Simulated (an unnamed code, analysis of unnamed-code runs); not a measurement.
**AlN (F-43m): N_i (4-fold void), q = 0**

Wanted: the geometry of N_i (4-fold void) at charge 0 in AlN (F-43m), and the states that it brings. We take a cell of 54 host atoms with 1 N put in.

Calculated with the unnamed code; plane-wave PAW DFT, PBE; relaxation and single points of a defect supercell.

### 1. Starting point

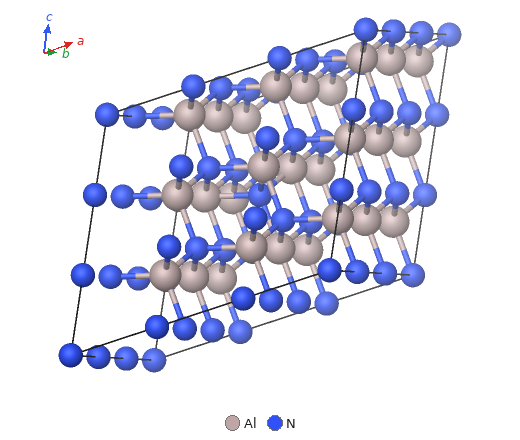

The starting structure, seen slightly off an axis (aluminium light grey, nitrogen blue). Bonds to atoms that aren't drawn are left out. Some periodic images of atoms are drawn too.

The cell holds 55 atoms: 27 Al and 28 N. Cell: a = 9.339 Å, b = 9.339 Å, c = 9.339 Å, α = 60.0°, β = 60.0°, γ = 60.0°. It derives from AlN (space group F-43m). Nearest the centre at fractional (0.250, 0.917, 0.250): N55 at 0.00 Å, Al21 at 1.91 Å, Al3 at 1.91 Å, Al19 at 1.91 Å, Al33 at 1.91 Å, N20 at 2.20 Å, N4 at 2.20 Å, N2 at 2.20 Å.

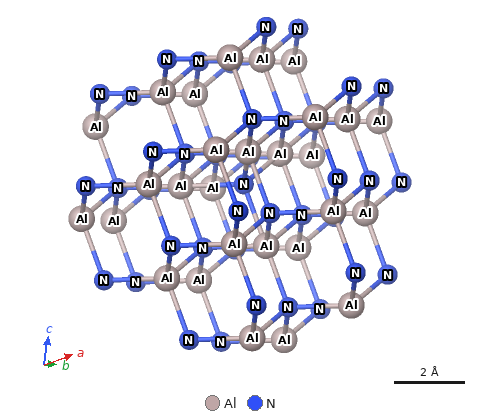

The atoms within 5 Å of the centre.

As a file:

```xyz
55
Lattice="0.0000 6.6037 6.6037 6.6037 0.0000 6.6037 6.6037 6.6037 0.0000" Properties=species:S:1:pos:R:3 pbc="T T T"
Al    0.0000    0.0000    0.0000
N     1.1006    1.1006    1.1006
Al    2.2012    2.2012    0.0000
N     3.3019    3.3019    1.1006
Al    4.4025    4.4025    0.0000
N     5.5031    5.5031    1.1006
Al    2.2012    0.0000    2.2012
N     3.3019    1.1006    3.3019
Al    4.4025    2.2012    2.2012
N     5.5031    3.3019    3.3019
Al    6.6037    4.4025    2.2012
N     7.7044    5.5031    3.3019
Al    4.4025    0.0000    4.4025
N     5.5031    1.1006    5.5031
Al    6.6037    2.2012    4.4025
N     7.7044    3.3019    5.5031
Al    8.8050    4.4025    4.4025
N     9.9056    5.5031    5.5031
Al    0.0000    2.2012    2.2012
N     1.1006    3.3019    3.3019
Al    2.2012    4.4025    2.2012
N     3.3019    5.5031    3.3019
Al    4.4025    6.6037    2.2012
N     5.5031    7.7044    3.3019
Al    2.2012    2.2012    4.4025
N     3.3019    3.3019    5.5031
Al    4.4025    4.4025    4.4025
N     5.5031    5.5031    5.5031
Al    6.6037    6.6037    4.4025
N     7.7044    7.7044    5.5031
Al    4.4025    2.2012    6.6037
N     5.5031    3.3019    7.7044
Al    6.6037    4.4025    6.6037
N     7.7044    5.5031    7.7044
Al    8.8050    6.6037    6.6037
N     9.9056    7.7044    7.7044
Al    0.0000    4.4025    4.4025
N     1.1006    5.5031    5.5031
Al    2.2012    6.6037    4.4025
N     3.3019    7.7044    5.5031
Al    4.4025    8.8050    4.4025
N     5.5031    9.9056    5.5031
Al    2.2012    4.4025    6.6037
N     3.3019    5.5031    7.7044
Al    4.4025    6.6037    6.6037
N     5.5031    7.7044    7.7044
Al    6.6037    8.8050    6.6037
N     7.7044    9.9056    7.7044
Al    4.4025    4.4025    8.8050
N     5.5031    5.5031    9.9056
Al    6.6037    6.6037    8.8050
N     7.7044    7.7044    9.9056
Al    8.8050    8.8050    8.8050
N     9.9056    9.9056    9.9056
N     7.7044    3.3019    7.7044
```

The host's dielectric constants go in as inputs: 4.64 for the electrons alone, 8.51 with the ions, computed on the host (DFPT, PBEsol, on the r2SCAN cell), and a cell off the functional's own equilibrium shifts the ionic part.

The cell's shortest repeat is 9.3 Å.

Spin is on, and the cell's moment is fixed at 1 μB.

### 2. Relaxation, PBE

Each atom starts 0.05 Å or so off its site in a random direction: a symmetric start keeps its symmetry, and would miss off-centre moves and Jahn–Teller distortions. Forces are taken at the zone centre alone. The electron count is odd, so at least one spin is unpaired; this run locks the moment at 1 μB.

q0_M1.relax_smeared/input.yaml reads:

```yaml
crystal:
  lattice:
    - [0.0, 2.20124979, 2.20124979]
    - [2.20124979, 0.0, 2.20124979]
    - [2.20124979, 2.20124979, 0.0]
  atoms:
    - { symbol: Al, position: [0.0, 0.0, 0.0] }
    - { symbol: "N", position: [0.25, 0.25, 0.25] }
  supercell: [3, 3, 3]
  defects: [{ interstitial: { symbol: "N", position: [0.25, 0.916667, 0.25] } }]
basis:
  ecutwfc: 420
  xc_grid: 2
hamiltonian:
  xc: pbe
  pseudopotentials: { kind: paw, paw: { folder: soft_1 } }
kpoints:
  mp_grid: { grid: [1, 1, 1] }
magnetization:
  spin_polarized: true
  initial_magnetization: 1
  spin_locking: { lock_magnetization: hard }
scf:
  occupations: { method: fermi_dirac, width: 0.01 }
  max_iter: 80
output:
  forces: true
  charged_corrections: { epsilon: 4.64, static_epsilon: 8.51 }
relax:
  f_tol: 0.01
  max_steps: 80
  random_displacement: { amplitude: 0.05, seed: 5403 }
checkpoint:
  write: "../q0_M1.relax_smeared.run"
  compress: false
  write_wavefunctions: true
  write_every: 100000
```

On the command line:

```
$ dft run input.yaml --threads 4 --pin off --max-ram 7536MiB --backend cpu --events-out ev --progress --plain --runs-dir out
```

Numbers of over 12 decimals in the logs are rounded to 6 here.

Log:

```text
[... repeated set-up lines and file paths are left out, and long positions are rounded to six places ...]
Engine: dft, aarch64-unknown-linux-gnu
Pseudopotentials: kind: paw
Pseudopotential: Al, paw, valence charge 3, recommended cutoff 420 eV (normal), soft_1/Al.paw
Pseudopotential: N, paw, valence charge 5, recommended cutoff 420 eV (normal), soft_1/N.paw
Functional definition: PBE
  parameter kappa = 0.804
  parameter beta = 0.066725
  exchange = pbe_x(kappa = kappa, mu = beta*pi^2/3)
  correlation = pbe_c(beta = beta)
Crystal: 55 atoms, lattice volume = 575.972 Å³
Basis set: ecut = 420 eV, 11191 PW (Γ), exchange–correlation on 128×128×128 points (8 copies of the dense FFT grid, shifted against one another)
Bands: 166, of which v1, the nominal top of the filled ones, is band 111 counted from 1 (110 counted from 0)
Symmetry: 1 space group operations
k-points: 1
Non-local potential: Al, projectors of the file, l = 0: 2, l = 1: 2, l = 2: 1
Non-local potential: N, projectors of the file, l = 0: 2, l = 1: 2, l = 2: 1
PAW form: soft (Blöchl's): semilocal exchange-correlation on the pseudo side does not see the compensation charge
PAW one-centre angular grid: Al, 110 points (default); XC on 64 Gauss nodes
PAW one-centre angular grid: N, 110 points (default); XC on 64 Gauss nodes
Initial density: superposition of atomic densities (chi_scale 0.1, normalization cell, long waves kept (reshape's long-wave potential 0.16 eV rms))
Starting moments: Σ|m| = 1 μB on 55 of 55 sites
Initial wavefunctions: pseudopotential atomic-orbital guess
Functional: x = pbe(κ = 0.804, μ = 0.219515), c = pbe(β = 0.066725)
SCF iter   1: F=—  HF=-25362.691172 eV  |F-HF|=—  |Δ(HF+E_count)|=         —  Δρ=7.03e-2 (↑7.02e-2 ↓7.03e-2)  dr2=1.36e2  dr2_m=3.52e-1  M=1.000 μB ∫|m|=1.013 μB  β_m=0.30  ethr=3.10e-3  ⟨swp⟩=6.0  Hψ=1366  notcnv=0  defer=52
preconditioner: auto → Resta (q_TF=auto, 2.326 Å⁻¹)  ε∞=3.7  [insulator: Δε(μ)=0.042 eV  Ē_g=13.993 eV  σ=0.010 eV  W_gap=0.78  n_scr=112 (ndim 8)  ℏωp=23.0 eV  f_vac=0.000  D(μ)=19.57/eV (n_scr^D=168)  ε∞_Penn≈3.7]
spin=Collinear: Resta preconditioning applied to the charge; magnetization (m = ρ↑ − ρ↓) channel mixes plain (no charge-response kernel on spin).
SCF iter   2: F=—  HF=-25331.623396 eV  |F-HF|=—  |Δ(HF+E_count)|=    3.11e1  Δρ=3.64e-2 (↑3.64e-2 ↓3.54e-2)  dr2=3.49e1  dr2_m=2.02e-1  M=1.000 μB ∫|m|=1.055 μB  β_m=0.42  ethr=3.10e-3  ⟨swp⟩=3.0  Hψ=632  notcnv=0  defer=94
SCF iter   3: F=—  HF=-25325.006444 eV  |F-HF|=—  |Δ(HF+E_count)|=    6.62e0  Δρ=2.48e-2 (↑2.48e-2 ↓2.46e-2)  dr2=1.16e1  dr2_m=4.28e-2  M=1.000 μB ∫|m|=1.074 μB  β_m=0.40  ethr=3.10e-3  ⟨swp⟩=3.0  Hψ=560  notcnv=0  defer=94
SCF iter   4: F=—  HF=-25323.066545 eV  |F-HF|=—  |Δ(HF+E_count)|=    1.94e0  Δρ=1.62e-2 (↑1.62e-2 ↓1.61e-2)  dr2=3.95e0  dr2_m=1.95e-2  M=1.000 μB ∫|m|=1.083 μB  β_m=0.70  ethr=3.10e-3  ⟨swp⟩=2.0  Hψ=410  notcnv=0  defer=94
SCF iter   5: F=—  HF=-25323.704333 eV  |F-HF|=—  |Δ(HF+E_count)|=   6.38e-1  Δρ=1.83e-2 (↑1.83e-2 ↓1.80e-2)  dr2=6.29e0  dr2_m=5.34e-3  M=1.000 μB ∫|m|=1.128 μB  β_m=0.60  ethr=1.79e-3  ⟨swp⟩=2.5  Hψ=549  notcnv=0  defer=94
SCF iter   6: F=—  HF=-25323.216393 eV  |F-HF|=—  |Δ(HF+E_count)|=   4.88e-1  Δρ=1.56e-2 (↑1.56e-2 ↓1.52e-2)  dr2=4.03e0  dr2_m=2.64e-3  M=1.000 μB ∫|m|=1.154 μB  β_m=0.48  ethr=1.79e-3  ⟨swp⟩=2.0  Hψ=385  notcnv=0  defer=94
SCF iter   7: F=—  HF=-25322.884285 eV  |F-HF|=—  |Δ(HF+E_count)|=   3.32e-1  Δρ=1.31e-2 (↑1.31e-2 ↓1.19e-2)  dr2=2.66e0  dr2_m=1.36e-2  M=1.000 μB ∫|m|=1.247 μB  β_m=0.74  ethr=1.79e-3  ⟨swp⟩=1.0  Hψ=238  notcnv=0  defer=94
SCF iter   8: F=—  HF=-25322.735309 eV  |F-HF|=—  |Δ(HF+E_count)|=   1.49e-1  Δρ=8.06e-3 (↑8.06e-3 ↓4.58e-3)  dr2=6.30e-2  dr2_m=1.97e-1  M=1.000 μB ∫|m|=1.705 μB  β_m=0.87  ethr=1.20e-3  ⟨swp⟩=2.0  Hψ=384  notcnv=0  defer=94
SCF iter   9: F=—  HF=-25322.842187 eV  |F-HF|=—  |Δ(HF+E_count)|=   1.07e-1  Δρ=6.83e-3 (↑6.83e-3 ↓3.67e-3)  dr2=1.57e-1  dr2_m=1.07e-1  M=1.000 μB ∫|m|=1.847 μB  β_m=0.32  ethr=2.85e-5  ⟨swp⟩=2.0  Hψ=476  notcnv=0  defer=94
SCF iter  10: F=—  HF=-25322.927104 eV  |F-HF|=—  |Δ(HF+E_count)|=   8.49e-2  Δρ=3.09e-3 (↑3.09e-3 ↓1.27e-3)  dr2=3.37e-2  dr2_m=1.69e-2  M=1.000 μB ∫|m|=2.015 μB  β_m=0.68  ethr=2.85e-5  ⟨swp⟩=3.0  Hψ=478  notcnv=0  defer=94
SCF iter  11: F=—  HF=-25322.941845 eV  |F-HF|=—  |Δ(HF+E_count)|=   1.47e-2  Δρ=3.06e-3 (↑3.06e-3 ↓1.74e-3)  dr2=6.18e-2  dr2_m=1.42e-2  M=1.000 μB ∫|m|=2.172 μB  β_m=0.72  ethr=1.52e-5  ⟨swp⟩=3.0  Hψ=623  notcnv=0  defer=94
SCF iter  12: F=—  HF=-25322.944303 eV  |F-HF|=—  |Δ(HF+E_count)|=   2.46e-3  Δρ=1.87e-3 (↑1.87e-3 ↓6.52e-4)  dr2=9.76e-3  dr2_m=7.74e-3  M=1.000 μB ∫|m|=2.159 μB  β_m=0.86  ethr=1.52e-5  ⟨swp⟩=3.0  Hψ=478  notcnv=0  defer=94
SCF iter  13: F=—  HF=-25322.947060 eV  |F-HF|=—  |Δ(HF+E_count)|=   2.76e-3  Δρ=2.09e-3 (↑1.74e-3 ↓2.09e-3)  dr2=5.77e-3  dr2_m=1.63e-2  M=1.000 μB ∫|m|=2.229 μB  β_m=0.93  ethr=4.41e-6  ⟨swp⟩=3.0  Hψ=486  notcnv=0  defer=94
SCF iter  14: F=—  HF=-25322.946914 eV  |F-HF|=—  |Δ(HF+E_count)|=   1.46e-4  Δρ=1.80e-3 (↑1.80e-3 ↓6.87e-4)  dr2=8.10e-3  dr2_m=7.64e-3  M=1.000 μB ∫|m|=2.185 μB  β_m=0.43  ethr=2.61e-6  ⟨swp⟩=3.0  Hψ=478  notcnv=0  defer=94
SCF iter  15: F=—  HF=-25322.960825 eV  |F-HF|=—  |Δ(HF+E_count)|=   1.39e-2  Δρ=2.44e-3 (↑2.44e-3 ↓6.24e-4)  dr2=1.70e-2  dr2_m=1.21e-2  M=1.000 μB ∫|m|=2.298 μB  β_m=0.83  ethr=2.61e-6  ⟨swp⟩=3.0  Hψ=550  notcnv=0  defer=94
SCF iter  16: F=—  HF=-25322.971992 eV  |F-HF|=—  |Δ(HF+E_count)|=   1.12e-2  Δρ=2.76e-3 (↑2.76e-3 ↓4.48e-4)  dr2=4.05e-2  dr2_m=9.22e-3  M=1.000 μB ∫|m|=2.329 μB  β_m=0.31  ethr=2.61e-6  ⟨swp⟩=2.0  Hψ=469  notcnv=0  defer=94
SCF iter  17: F=-25322.973050 eV  HF=-25322.985378 eV  |F-HF|=1.23e-2  |Δ(HF+E_count)|=   1.34e-2  Δρ=1.97e-3 (↑1.97e-3 ↓7.18e-4)  dr2=2.06e-2  dr2_m=5.79e-3  M=1.000 μB ∫|m|=2.414 μB  β_m=0.05  ethr=2.61e-6  ⟨swp⟩=3.0  Hψ=487  notcnv=0  defer=94
SCF iter  18: F=-25322.998158 eV  HF=-25322.997991 eV  |F-HF|=1.67e-4  |Δ(HF+E_count)|=   1.26e-2  Δρ=1.09e-3 (↑1.09e-3 ↓6.42e-4)  dr2=3.28e-3  dr2_m=3.28e-3  M=1.000 μB ∫|m|=2.473 μB  β_m=0.07  ethr=2.61e-6  ⟨swp⟩=3.0  Hψ=569  notcnv=0  defer=94
SCF iter  19: F=-25323.006478 eV  HF=-25323.003438 eV  |F-HF|=3.04e-3  |Δ(HF+E_count)|=   5.45e-3  Δρ=1.35e-3 (↑1.04e-3 ↓1.35e-3)  dr2=2.66e-3  dr2_m=6.89e-3  M=1.000 μB ∫|m|=2.528 μB  β_m=0.27  ethr=1.48e-6  ⟨swp⟩=3.0  Hψ=717  notcnv=0  defer=94
[...]
SCF iter  30: F=-25323.011633 eV  HF=-25323.011634 eV  |F-HF|=6.20e-8  |Δ(HF+E_count)|=   3.84e-7  Δρ=2.97e-6 (↑2.97e-6 ↓2.70e-6)  dr2=9.15e-8  dr2_m=1.62e-8  M=1.000 μB ∫|m|=2.506 μB  ethr=8.60e-11  ⟨swp⟩=3.0  Hψ=782  notcnv=0
at 1 of the mixer's solves, the last at iteration 16, it left a direction of its history that read negative out of its fit and stepped the other way along it
SCF 1 converged in 30 iterations: F = -25323.011633 eV  dr2 = 9.15e-8
  greatest PAW one-centre occupation: 0.862 electrons in one spin orbital (limit 2), on the N atom at site 54 (counted from 0), in its partial waves of l = 0
relax step   1: F+E_penalty+E_count = -25323.01163348 eV  Δ(F+E_penalty+E_count) = +0.000e0 eV  max|allowed force component| = 3.206e0 eV/Å  Δτ_max = 0.0000 Å  (30 SCF iters, dr2 threshold 2.50e-6 eV, accepted)
[... the SCF cycles and remarks between the steps are left out from here to the last step ...]
relax step   2: F+E_penalty+E_count = -25324.69402276 eV  Δ(F+E_penalty+E_count) = -1.682e0 eV  max|allowed force component| = 1.629e0 eV/Å  Δτ_max = 0.0910 Å  (9 SCF iters, dr2 threshold 1.00e-4 eV, accepted)
relax step   3: F+E_penalty+E_count = -25325.27808817 eV  Δ(F+E_penalty+E_count) = -5.841e-1 eV  max|allowed force component| = 1.139e-1 eV/Å  Δτ_max = 0.0758 Å  (6 SCF iters, dr2 threshold 1.00e-4 eV, accepted)
relax step   4: F+E_penalty+E_count = -25325.28313435 eV  Δ(F+E_penalty+E_count) = -5.046e-3 eV  max|allowed force component| = 6.150e-2 eV/Å  Δτ_max = 0.0218 Å  (9 SCF iters, dr2 threshold 8.11e-7 eV, accepted)
relax step   5: F+E_penalty+E_count = -25325.28340595 eV  Δ(F+E_penalty+E_count) = -2.716e-4 eV  max|allowed force component| = 3.930e-2 eV/Å  Δτ_max = 0.0089 Å  (7 SCF iters, dr2 threshold 2.36e-7 eV, accepted)
relax step   6: F+E_penalty+E_count = -25325.28166118 eV  Δ(F+E_penalty+E_count) = +1.745e-3 eV  max|allowed force component| = 8.264e-2 eV/Å  Δτ_max = 0.0078 Å  (7 SCF iters, dr2 threshold 4.50e-7 eV, rejected (line search))
SCF iter   1: F=—  HF=-25325.283204 eV  |F-HF|=—  |Δ(HF+E_count)|=         —  Δρ=3.17e-4 (↑3.17e-4 ↓3.13e-4)  dr2=1.40e-3  dr2_m=1.82e-4  M=1.000 μB ∫|m|=2.574 μB  β_m=0.30  ethr=6.50e-6  ⟨swp⟩=5.0  Hψ=787  notcnv=0  defer=94
SCF iter   2: F=—  HF=-25325.283046 eV  |F-HF|=—  |Δ(HF+E_count)|=   1.58e-4  Δρ=2.04e-4 (↑2.04e-4 ↓2.01e-4)  dr2=5.03e-4  dr2_m=9.40e-5  M=1.000 μB ∫|m|=2.574 μB  β_m=0.51  ethr=6.32e-7  ⟨swp⟩=1.5  Hψ=424  notcnv=0  defer=94
SCF iter   3: F=—  HF=-25325.283016 eV  |F-HF|=—  |Δ(HF+E_count)|=   3.00e-5  Δρ=6.65e-5 (↑6.65e-5 ↓6.44e-5)  dr2=4.18e-5  dr2_m=1.10e-5  M=1.000 μB ∫|m|=2.574 μB  β_m=0.58  ethr=2.27e-7  ⟨swp⟩=2.0  Hψ=424  notcnv=0  defer=94
SCF iter   4: F=—  HF=-25325.283553 eV  |F-HF|=—  |Δ(HF+E_count)|=   5.36e-4  Δρ=1.94e-5 (↑1.85e-5 ↓1.94e-5)  dr2=3.42e-6  dr2_m=7.57e-7  M=1.000 μB ∫|m|=2.574 μB  β_m=0.70  ethr=1.89e-8  ⟨swp⟩=2.0  Hψ=459  notcnv=0  defer=94
SCF iter   5: F=—  HF=-25325.283553 eV  |F-HF|=—  |Δ(HF+E_count)|=   7.04e-7  Δρ=9.63e-6 (↑9.63e-6 ↓8.40e-6)  dr2=1.53e-6  dr2_m=1.21e-7  M=1.000 μB ∫|m|=2.574 μB  β_m=0.65  ethr=1.55e-9  ⟨swp⟩=2.0  Hψ=459  notcnv=0  defer=94
iter 6 did not close the SCF: its close was put off for a magnetic moment that had not settled (scf_convergence_deferred on its scf_iter line)
SCF iter   6: F=-25325.283553 eV  HF=-25325.283553 eV  |F-HF|=1.40e-8  |Δ(HF+E_count)|=   1.24e-7  Δρ=2.24e-6 (↑1.85e-6 ↓2.24e-6)  dr2=2.12e-8  dr2_m=1.39e-8  M=1.000 μB ∫|m|=2.574 μB  β_m=0.83  ethr=4.52e-11  ⟨swp⟩=2.0  Hψ=992  notcnv=0
SCF iter   7: F=-25325.283553 eV  HF=-25325.283553 eV  |F-HF|=2.47e-8  |Δ(HF+E_count)|=   2.82e-8  Δρ=1.21e-6 (↑1.21e-6 ↓9.56e-7)  dr2=2.88e-8  dr2_m=1.03e-9  M=1.000 μB ∫|m|=2.574 μB  ethr=9.58e-12  ⟨swp⟩=1.0  Hψ=799  notcnv=0
SCF 7 converged in 7 iterations: F = -25325.283553 eV  dr2 = 2.88e-8
relax step   7: F+E_penalty+E_count = -25325.28355315 eV  Δ(F+E_penalty+E_count) = -1.472e-4 eV  max|allowed force component| = 9.912e-3 eV/Å  Δτ_max = 0.0034 Å  (7 SCF iters, accepted)
NSCF: frozen V_eff on 1 k-points
the band table was solved once a step of the walk had ended and its energy, with any forces and stress, was formed, with the checks that follow a solve (1772 applications of the Hamiltonian). They found nothing against the state; [...]
SCF converged after 7 iterations
Stability checked in part: among states of this total moment the steps that led to this state did not find it unstable. No probe was made; neither looks for a lower state of another moment (fixed_total_moment; see scf.lower_state_search)
Magnetization: 1.0000 μB (111.0000 up, 110.0000 down)
Absolute magnetization: 2.5899 μB (∫|ρ↑−ρ↓|, with the PAW one-centre terms)
Spin contamination: 1.0065 ħ² per cell (⟨S²⟩ above its minimum at these occupations)
Per-site moments (μB) at R_I (Å): [(-0.00224549, 0.771191), (-0.186148, 0.771179), (0.00216239, 0.784947), [... 52 left out ...]
Free energy (F): -25325.283553 eV
Harris-Foulkes:  -25325.283553 eV  (|F-HF|=2.47e-8)
Internal energy: -25325.283553 eV  (E = F + TS)
E sigma→0 (E₀):  -25325.283553 eV
Fermi energy:    8.109340 (↑ 8.065332, ↓ 8.196977) eV
--- Per-component energies (eV) ---
  E_band       = 422.451438
  E_kinetic    = 4365.062166
  E_local      = -5944.482519  (includes V_loc(G=0)·N_el)
  E_nonlocal   = 1234.516349
  E_hartree    = 2198.001521
  E_xc         = -2729.802004
  E_vxc        = -2958.764269  (∫ρ·V_xc dr)
  E_paw        = -16269.589086  (= ΣΔE_a)
  E_vpaw       = -669.907597  (= ΣTr[D̂ρ^β])
  E_aug_tail   = 0.024136  (compensation charges beyond the density's cutoff)
  E_ewald      = -8179.014116
  E_smearing   = -0.000000  (= −TS)
  E_closure    = 0.000000  (closes the sum)
  Σ components = -25325.283553   (vs F -25325.283553, Δ=0.00e0)
--- Forces (eV/Å), atoms counted from 1 ---
  atom   1  Al     0.00048351     0.00145202     0.00108330
  atom   2  N      0.00054622     0.00015070    -0.00022654
  atom   3  Al     0.00267285    -0.00227309    -0.00081928
  atom   4  N      0.00036218     0.00013166    -0.00089074
  [... 11 atoms left out ...]
  atom  16  N      0.00050912    -0.00025866    -0.00153397
  [... 2 atoms left out ...]
  atom  19  Al     0.00128218    -0.00086126    -0.00250615
  atom  20  N      0.00101356     0.00083128     0.00204904
  atom  21  Al     0.00211856    -0.00034502    -0.00011014
  [... 11 atoms left out ...]
  atom  33  Al     0.00071219    -0.00074693    -0.00028993
  atom  34  N      0.00021603    -0.00128383     0.00008789
  [... 20 atoms left out ...]
  atom  55  N     -0.00991276     0.00073214     0.00445513
  max |Σ_I F_I| component: 2.86e-5 eV/Å
--- Band table (eV) ---
  k-point 0 ↑: bands = ["-8.5573", "-7.5418", "-6.7068", "-6.7068", [... 158 left out ...] "17.4171", "17.4527", "18.3053", "18.3100"]
  k-point 0 ↓: bands = ["-8.3121", "-7.4037", "-6.7196", "-6.5938", [... 158 left out ...] "17.4585", "17.4587", "18.3105", "18.3105"]
--- Relaxed structure (7 steps of the walk, 6 accepted, 0 SCFs on fresh bases) ---
  F+E_penalty+E_count = -25325.28355315 eV   max|allowed force component| = 9.912e-3 eV/Å
  atoms:
    - { symbol: Al, position: [-0.001472, -9.42155213693981e-5, -0.003553] }
    - { symbol: N, position: [0.074622, 0.092681, 0.072468] }
    - { symbol: Al, position: [-0.000469, 0.000524, 0.331823] }
    - { symbol: N, position: [0.074934, 0.092348, 0.423773] }
    [... 11 atoms left out ...]
    - { symbol: N, position: [0.074965, 0.741406, 0.423754] }
    [... 2 atoms left out ...]
    - { symbol: Al, position: [0.333895, 0.000436, -0.002328] }
    - { symbol: N, position: [0.425797, 0.092290, 0.072862] }
    - { symbol: Al, position: [0.334078, 0.000374, 0.331892] }
    [... 11 atoms left out ...]
    - { symbol: Al, position: [0.334028, 0.666189, 0.331865] }
    - { symbol: N, position: [0.426185, 0.741066, 0.424109] }
    [... 20 atoms left out ...]
    - { symbol: N, position: [0.250016, 0.917024, 0.248650] }
```

Elapsed: 49 s, on 4 threads of Arm Neoverse V1, shared host; peak memory 0.89 GiB.

(Part 1 of 2 ends here.)

[Logs are printed without paths, hosts, clocks, repeated set-up lines and the standing remarks that a program may print on its own settings, such as how far it seeks lower states.]

[Hosts, paths, dates, database ids (printed as entryN), source tags and the programs' standing remarks are cut or masked in the printed files.]

[A defect's name tells the site on which it was built; relaxed atoms can leave that site.]

[For some hosts the program warned that the k-mesh of the response run may be too coarse for force constants and the static dielectric constant; such warnings are not shown here.]
